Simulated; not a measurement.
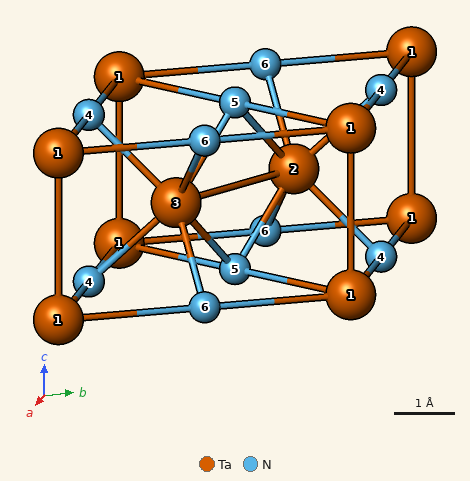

**Figure 1.** The structure as given in the input (ball-and-stick view of the cell of the calculation, seen slightly off an axis; atoms are numbered from 1 in the order of the input). An atom can appear more than once, as a periodic image.

Single-point calculation, with input and output: TaN

System: TaN (P6/mmm, 6 atoms in the cell).
Method: DFT, PBE, dispersion d3bj, plane waves, PAW, no spin polarisation.

The structure derives from an entry of the Crystallography Open Database. Figures and captions count atoms from 1; the log counts them from 0 in places.

Input file
```yaml
crystal:
  lattice:
    - [5.2151409708, 0.0, 0.0]
    - [-2.6075704854, 4.516444565, 0.0]
    - [0.0, 0.0, 2.911678899]
  atoms:
    - { symbol: Ta, position: [0.0, 0.0, 0.0] }
    - { symbol: Ta, position: [0.3333333333, 0.6666666667, 0.5] }
    - { symbol: Ta, position: [0.6666666667, 0.3333333333, 0.5] }
    - { symbol: "N", position: [0.5, 0.0, 0.0] }
    - { symbol: "N", position: [0.5, 0.5, 0.0] }
    - { symbol: "N", position: [0.0, 0.5, 0.0] }
basis:
  ecutwfc: 420
  xc_grid: 1
kpoints:
  mp_grid: { grid: [12, 12, 12] }
hamiltonian:
  xc: pbe
  dispersion: d3bj
scf:
  occupations: { method: gaussian, width: 0.1 }
  algorithm: direct_min
output:
  forces: true
  eigenvalues: true
  stress: true
```

Machine: 2 threads of Intel Xeon @ 2.50GHz (Skylake/Cascade Lake), 189 GiB of memory available, shared host.

Run as:
```bash
dft run input.yaml --threads 2 --pin off --max-ram 5120MiB --backend cpu --events-out ev --progress --plain --runs-dir out
```

Log
```
Engine: dft, x86_64-unknown-linux-gnu
Pseudopotentials: kind: paw
Pseudopotential: Ta, paw, valence charge 13, recommended cutoff 420 eV (normal), Ta.paw
Pseudopotential: N, paw, valence charge 5, recommended cutoff 420 eV (normal), N.paw
Functional definition: PBE
  parameter kappa = 0.804
  parameter beta = 0.06672455060314922
  exchange = pbe_x(kappa = kappa, mu = beta*pi^2/3)
  correlation = pbe_c(beta = beta)
Crystal: 6 atoms, lattice volume = 68.581 Å³
Basis set: ecut = 420 eV, 1287 PW (Γ)
Bands: 33, of which v1, the nominal top of the filled ones, is band 27 counted from 1 (26 counted from 0)
Symmetry: 24 space group operations
Space group: P6/mmm (ITA 191), of the structure as read, at distance tolerance 4.1e-5 Å
k-points: 133 of 1728
Non-local potential: Ta, projectors of the file, l = 0: 3, l = 1: 2, l = 2: 2, l = 3: 1
Non-local potential: N, projectors of the file, l = 0: 2, l = 1: 2, l = 2: 1
PAW form: soft (Blöchl's): semilocal exchange-correlation on the pseudo side does not see the compensation charge
PAW one-centre angular grid: Ta, 590 points (default); XC on 64 Gauss nodes
PAW one-centre angular grid: N, 110 points (default); XC on 64 Gauss nodes
Initial density: superposition of atomic densities (neutral atoms: chi_scale 0, normalization atom), corrected by the library's trained network
Initial wavefunctions: pseudopotential atomic-orbital guess
Functional: x = pbe(κ = 0.804, μ = 0.2195149727645171), c = pbe(β = 0.06672455060314922)
SCF iter   1: F=—  HF=-30955.702703 eV  |F-HF|=—  |Δ(HF+E_count)|=         —  Δρ=9.34e-3  dr2=9.40e-2  ethr=1.77e-3  ⟨swp⟩=5.1  Hψ=17934  notcnv=0
preconditioner: auto → Kerker (q_TF=auto, 2.622 Å⁻¹)  [metal: Δε(μ)=0.031 eV  Ē_g=9.289 eV  σ=0.100 eV  W_gap=0.17  n_scr=26 (ndim 8)  ℏωp=24.6 eV  f_vac=0.000  D(μ)=0.69/eV (n_scr^D=0)]
SCF iter   2: F=—  HF=-30955.701013 eV  |F-HF|=—  |Δ(HF+E_count)|=   1.69e-3  Δρ=7.77e-3  dr2=5.94e-2  ethr=1.74e-4  ⟨swp⟩=4.9  Hψ=12807  notcnv=0  defer=16
iter 3 solved again at ethr=1.21e-7 eV; its pass at ethr=1.10e-4 eV (dr2=6.52e-5 eV) is discarded
SCF iter   3: F=—  HF=-30955.687098 eV  |F-HF|=—  |Δ(HF+E_count)|=   1.39e-2  Δρ=4.01e-4  dr2=9.17e-5  ethr=1.21e-7  ⟨swp⟩=4.3  Hψ=19966  notcnv=0  defer=3
SCF iter   4: F=—  HF=-30955.687069 eV  |F-HF|=—  |Δ(HF+E_count)|=   2.93e-5  Δρ=2.51e-5  dr2=3.58e-7  ethr=1.21e-7  ⟨swp⟩=2.4  Hψ=8206  notcnv=0
SCF iter   5: F=-30955.687069 eV  HF=-30955.687069 eV  |F-HF|=1.09e-8  |Δ(HF+E_count)|=   2.14e-8  Δρ=4.36e-6  dr2=1.31e-8  ethr=6.64e-10  ⟨swp⟩=4.1  Hψ=11699  notcnv=0
SCF 1 converged in 5 iterations: F = -30955.687069 eV  dr2 = 1.31e-8
  Residual-converged pass: ⟨swp⟩=3.9  Hψ=11154  notcnv=0  max |occ|·‖R‖ = 6.6e-6 eV (tolerance 6.7e-6 eV)  dr2=1.55e-8  dr2_onsite=8.31e-10  max |Δocc| = 2.3e-9
  greatest PAW one-centre occupation: 0.999 electrons in one spin orbital (limit 2), on the Ta atom at site 2 (counted from 0), in its partial waves of l = 0
```

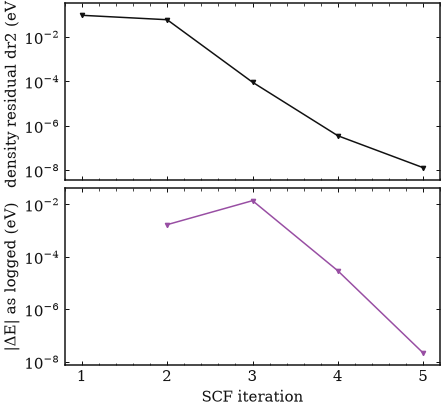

**Figure 2.** Convergence of the self-consistent field: density residual dr2 and size of the energy change against the SCF iteration. The residual falls at every step.

```
SCF converged after 5 iterations
Stability not checked: this state was not tested for a lower state beside it, because a direct minimisation reached the state, and no test of it is asked (direct_minimisation; see scf.lower_state_search)
Free energy (F): -30955.687069 eV
Harris-Foulkes:  -30955.687069 eV  (|F-HF|=1.09e-8)
Internal energy: -30955.683705 eV  (E = F + TS)
E sigma→0 (E₀):  -30955.685387 eV
Entropy (-TS):   -0.003364 eV (-0.561 meV/atom)
Fermi energy:    19.437949 eV
--- Per-component energies (eV) ---
  E_band       = -226.559108
  E_kinetic    = 1498.072037
  E_local      = -2090.360970  (includes V_loc(G=0)·N_el)
  E_nonlocal   = 180.227412
  E_hartree    = 714.341671
  E_xc         = -838.721167
  E_vxc        = -845.590369  (∫ρ·V_xc dr)
  E_paw        = -25572.554830  (= ΣΔE_a)
  E_vpaw       = -397.591440  (= ΣTr[D̂ρ^β])
  E_aug_tail   = 0.000935  (compensation charges beyond the density's cutoff)
  E_ewald      = -4844.059618
  E_disp       = -2.629176  (pairwise vdW)
  E_smearing   = -0.003364  (= −TS)
  E_closure    = 0.000000  (closes the sum)
  Σ components = -30955.687069   (vs F -30955.687069, Δ=0.00e0)
--- Forces (eV/Å), atoms counted from 1 ---
  atom   1  Ta    -0.00000000    -0.00000000     0.00000000
  atom   2  Ta     0.00000000    -0.00000000     0.00000000
  atom   3  Ta     0.00000000     0.00000000     0.00000000
  atom   4  N      0.00000000     0.00000000     0.00000000
  atom   5  N      0.00000000     0.00000000     0.00000000
  atom   6  N      0.00000000     0.00000000     0.00000000
  max |Σ_I F_I| component: 9.25e-18 eV/Å
--- Stress (GPa, compression-positive) ---
        0.001458       0.000000       0.000000
        0.000000       0.001458       0.000000
        0.000000       0.000000      -0.000546
  P = ⅓ Tr σ = 0.0008 GPa (0.008 kbar)
--- Band table (eV; the first three rows and the last of 133) ---
  k-point 0: bands = ["-49.8552", "-49.8104", "-49.4829", "-16.7510", "-16.7510", "-16.3733", "-16.3733", "-16.1551", "-16.0431", "-16.0431", "-16.0244", "-15.2688", "1.0304", "4.1952", "4.1952", "9.2110", "12.2591", "12.2591", "13.2847", "13.2847", "13.8782", "16.2320", "16.3560", "16.3560", "16.8918", "17.3209", "18.1769", "18.1769", "20.2571", "20.2571", "20.5784", "21.5388", "21.5388"]
  k-point 1: bands = ["-49.8521", "-49.8074", "-49.4805", "-16.7407", "-16.7407", "-16.3629", "-16.3629", "-16.2211", "-16.0834", "-16.0416", "-16.0416", "-15.3138", "1.1855", "4.1243", "4.1243", "9.4640", "12.2671", "12.2671", "13.2242", "13.2242", "13.8351", "15.9637", "15.9637", "16.1700", "16.9266", "17.6305", "18.3332", "18.3332", "20.3487", "20.3487", "20.6553", "21.6684", "21.6684"]
  k-point 2: bands = ["-49.8436", "-49.7991", "-49.4737", "-16.7125", "-16.7125", "-16.3975", "-16.3335", "-16.3335", "-16.2418", "-16.0382", "-16.0382", "-15.4350", "1.6204", "3.9312", "3.9312", "10.1810", "12.2443", "12.2443", "13.0968", "13.0968", "13.4222", "15.2780", "15.2780", "16.4601", "17.0235", "18.4543", "18.7303", "18.7303", "19.6983", "19.6983", "20.8742", "22.0027", "22.0027"]
  k-point 132: bands = ["-49.7868", "-49.7868", "-49.4459", "-16.9723", "-16.9723", "-16.6472", "-16.3950", "-16.3950", "-16.1509", "-16.0340", "-16.0340", "-15.8920", "3.0729", "3.5712", "3.5712", "11.5222", "11.5222", "12.4590", "12.4590", "12.7517", "12.8018", "13.1576", "15.7323", "15.7323", "16.9711", "16.9711", "17.5957", "21.9478", "21.9478", "22.0364", "22.0364", "22.0417", "23.1649"]
```

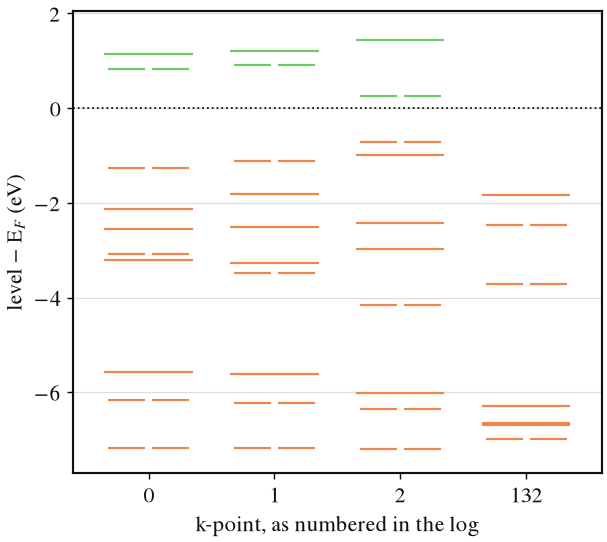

**Figure 3.** Kohn–Sham levels near the Fermi level (dotted) at the few k-points that the log prints; levels within 0.02 eV of each other stand side by side. The system is metallic on the full mesh.

Summary

```tsv
quantity	value
outcome	converged
space group (tolerance 0.01 Å)	P6/mmm (191)
electrons treated	54
free energy	−30955.6871 eV
Fermi energy	19.438 eV
gap on the k-point mesh	none (metallic)
pressure	0.00 GPa
largest force (length of the vector)	under 0.001 eV/Å
wall time	54 s (CPU time 1.7 min)
peak memory	0.97 GiB
```

Settings chosen away from the usual ones: scf.algorithm set to direct_min; basis.xc_grid set to 1. Spin–orbit coupling is left out, which matters for Ta.
